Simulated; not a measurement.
# How phonons limit the conductivity of LaC₂

LaC₂ in the tetragonal space group I4/mmm, a = 3.892 Å and c = 6.530 Å. Computed with PBEsol: phonons by linear response on 3 × 3 × 3 wavevectors and couplings interpolated to a 16 × 16 × 16 mesh, at the computed lattice constants.

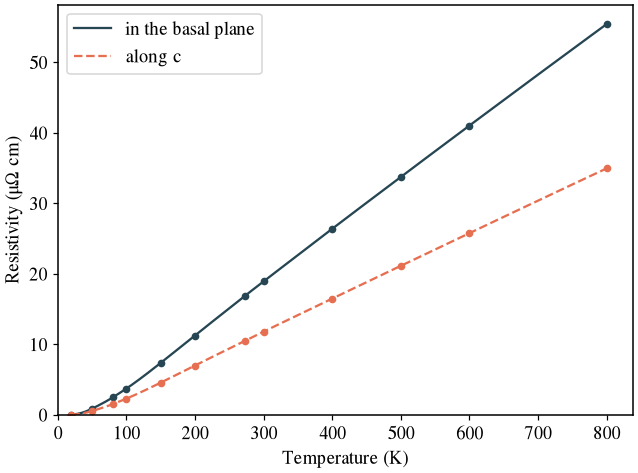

At 300 K scattering by phonons gives 18.9 μΩ cm in the basal plane and 11.8 μΩ cm along c. Above room temperature the resistivity in the basal plane rises as T to the power 1.10, almost in proportion to T. Between the two finest meshes of electron states the mean over directions at 300 K still changes by 9 %. Impurities, defects and surfaces, which add to the resistivity of a real sample, are left out.

Cost of the run (DFPT phonons and electron-phonon coupling, PBEsol, LaC2, 3 atoms, k-mesh 9×9×9, cutoff 420 eV, q-mesh 3×3×3, dense mesh 16×16×16): 5.2 min of wall time on 8 threads of Arm Neoverse V2, shared host.
